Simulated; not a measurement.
# LiCl: what the settings do to the optical spectrum, part 2 of 2

Settings are changed, step by step, from a base run on LiCl. The cell comes from an older database entry, whose edges can differ from later determinations, mostly by under a per cent.

DFT, PBE, plane-wave PAW, default files, scalar-relativistic, independent-particle optical response without local fields.

So far. Step 4 (Hybrid HSE06): Against “base functional on a coarse mesh, 8×8×8”: ε∞ goes from 3.23 to 2.85 and the least direct gap goes from 6.33 to 7.73 eV, at 165 times that run's time. Step 5 (Functional LDA): ε∞ goes from 3.25 to 3.39, the least direct gap goes from 6.33 to 5.99 eV, the onset goes from 6.33 to 5.99 eV and the main peak goes from 9.87 to 9.62 eV, at about the same cost.

The database entry behind the starting cell differs from later determinations by our own check (0.1 to 0.3 % short, probably kX units), so it need not match the best structure at ambient conditions.

In doubt: masses and optical values from hybrid runs of this build are listed as unsure, which bears on optical spectra.

## Step 6: Functional r2SCAN (continued)

Level of this step: DFT, r2SCAN, plane-wave PAW, default files, scalar-relativistic, independent-particle optical response without local fields.

The Im ε has structure finer than the step of the table below, so its rows give means over 2 eV, whole bins alone (the curve runs from 0 to 20 eV). Peaks (eV: height): base run 9.1: 7.93, 9.8: 8.38; functional r2SCAN 9.8: 7.71, 10.7: 7.93.

The runs together. Im ε against photon energy; means over each step:

```csv
photon energy (eV),base run,functional r2SCAN
4,0,0
6,0.177,0
8,4.36,2.16
10,6.51,5.72
12,3.78,5.28
14,1.05,1.90
16,0.740,0.742
18,0.651,0.722
```

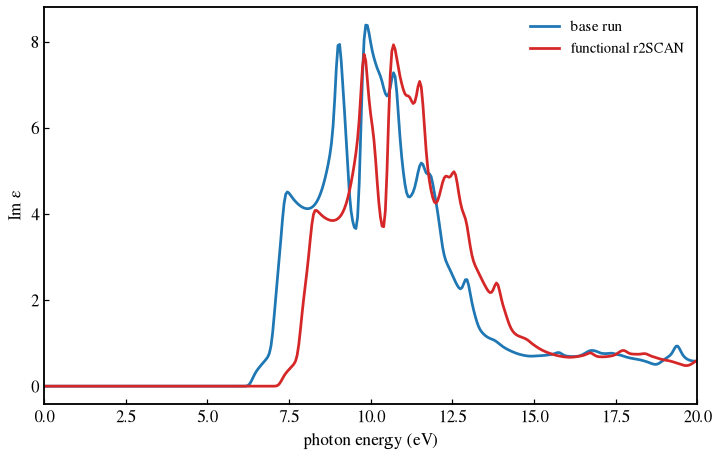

Im ε against photon energy.

ε∞ goes from 3.25 to 3.01, the least direct gap goes from 6.33 to 7.23 eV, the onset goes from 6.33 to 7.23 eV and the main peak goes from 9.87 to 10.7 eV, at 1.6 times the base run's time.

## Step 7: Static response with local fields, r2SCAN

A static field by perturbation theory: the induced potential is included, and the Born charges come with it.

This step: DFT, r2SCAN, plane-wave PAW, default files, scalar-relativistic, static field response by perturbation theory with local fields.

The input, input.yaml:

```yaml
crystal:
  lattice:
    - [0.0, 2.56477, 2.56477]
    - [2.56477, 0.0, 2.56477]
    - [2.56477, 2.56477, 0.0]
  atoms:
    - { symbol: Cl, position: [0.5, 0.5, 0.5] }
    - { symbol: Li, position: [0.0, 0.0, 0.0] }
kpoints:
  mp_grid: { grid: [8, 8, 8] }
scf:
  occupations: { method: fixed }
hamiltonian:
  xc: r2scan
  pseudopotentials: { kind: paw }
dielectric: {}
```

Run with:

```bash
$ dft run input.yaml --threads 4 --pin off --max-ram 8192MiB --backend cpu --events-out ev --progress --plain --runs-dir out
```

Numbers of over 12 decimals in the logs are rounded to 6 here.

The log of the run:

```text
[...]
Crystal: 2 atoms, lattice volume = 33.742 Å³
Basis set: ecut = 500 eV, 869 PW (Γ), exchange–correlation on 108×108×108 points (64 copies of the dense FFT grid, shifted against one another)
Bands: 9, of which v1, the nominal top of the filled ones, is band 5 counted from 1 (4 counted from 0)
[...]
k-points: 59 of 512 (irreducible under 8 space group operations, time reversal used)
[...]
SCF 1 converged in 7 iterations: F = -1292.792786 eV  dr2 = 8.46e-12
[...]
DFPT response loops at Γ: preconditioner auto → none (the input reference at scf.mixing.eps_inf says where Resta's filter doesn't serve); β = 0.50; Broyden in place of MSR1
SCF converged after 7 iterations
Free energy (F): -1292.792786 eV
[...]
Fermi energy:    1.326656 eV
[...]
ε∞ (high-frequency dielectric tensor):
[...]
```

Elapsed: 2.3 s, on 4 threads of Intel Xeon Platinum 8488C (Sapphire Rapids), shared host; peak memory 0.61 GiB.

Numbers from this step:

| Property | Result |
| --- | --- |
| electronic dielectric constant ε∞, mean over x, y and z (by symmetry where fewer were run) | 2.815 |

ε∞ with local fields:

```
2.81 0.00 0.00
0.00 2.81 0.00
0.00 0.00 2.81
```

Diagonal elements. Born, by row:

```csv
atom,Z*xx (e),Z*yy (e),Z*zz (e)
Cl1,-1.173,-1.173,-1.173
Li2,1.173,1.173,1.173
```

The ε∞ with local fields is isotropic, 2.81.

## Step 8: The ladder

Missteps, static runs and runs along another axis are left out of this table.

Times are for 4 threads of Intel Xeon Platinum 8488C (Sapphire Rapids), shared host. The series side by side:

```csv
no.,run,"electronic dielectric constant ε∞, mean over x, y and z (by symmetry where fewer were run)",least direct gap on the mesh (eV),time,memory (GiB)
1,spectrum,3.246,6.328,2.5 s,0.60
2,"base functional on a coarse mesh, 8×8×8 (k not converged)",3.230,6.328,0.76 s,0.29
3,hybrid HSE06 (k not converged),2.852,7.725,2.1 min,0.91
4,functional LDA,3.389,5.986,2.7 s,0.62
5,functional r2SCAN,3.005,7.227,3.9 s,0.71
```

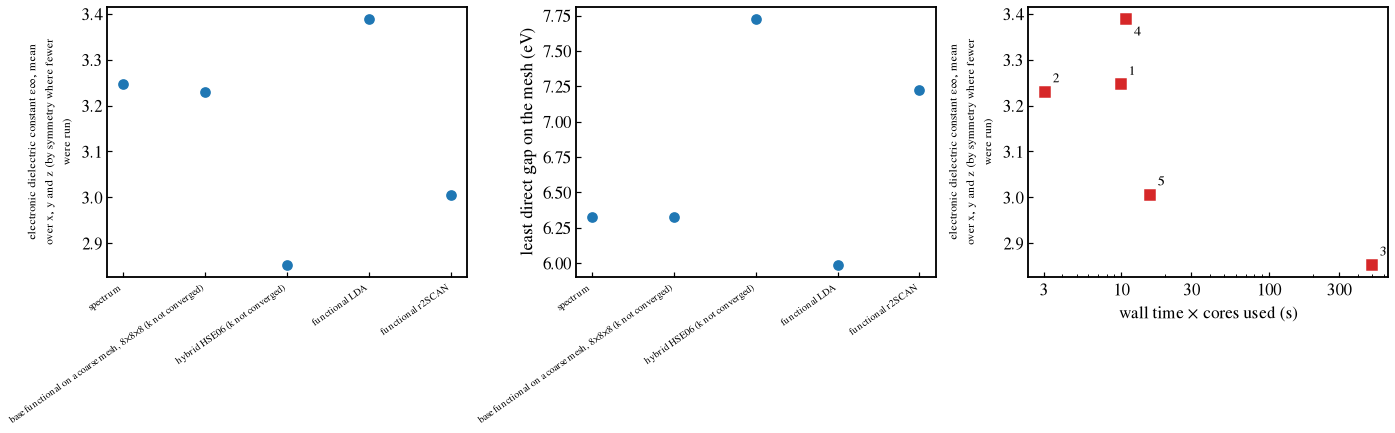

The series as plots; the last panel sets the first result against cost, with the runs numbered as in the table.

## Step 9: Results

| Quantity | Value |
| --- | --- |
| electronic dielectric constant ε∞, mean over x, y and z (by symmetry where fewer were run) (independent particles) | 3.25 |
| absorption onset, first axis (α over 10⁴ cm⁻¹, or the direct gap if that lies higher) | 6.33 eV |
| main peak of Im epsilon, first axis | 9.87 eV |
| electronic dielectric constant ε∞, mean over x, y and z (by symmetry where fewer were run) (static response with local fields, r2SCAN) | 2.81 |

**Reading.** ε∞ moves most in “hybrid HSE06, against base functional on a coarse mesh, 8×8×8” (-12 %), “functional r2SCAN” (-7 %) and “functional LDA” (+4 %). Absorption passes 10⁴ cm⁻¹ from the direct gap on, 6.33 eV, in the ultraviolet, so the visible is passed. Across the runs of step 8 the electronic dielectric constant ε∞, mean over x, y and z (by symmetry where fewer were run) runs from 2.85 (hybrid HSE06 (k not converged)) to 3.39 (functional LDA), while the wall time spans a factor of 165. In the base spectrum excitons and phonon-assisted transitions are missing, and so are local fields; PBE gaps are as a rule too small, which pulls the onset down and ε∞ up. In the base run ε includes the program's bounded estimate of what the bands above those summed add.

[Logs are printed without paths, hosts, clocks, repeated set-up lines and the standing remarks that a program may print on its own settings, such as how far it seeks lower states.]

[Hosts, paths, dates, database ids (printed as entryN), source tags and the programs' standing remarks are cut or masked in the printed files.]
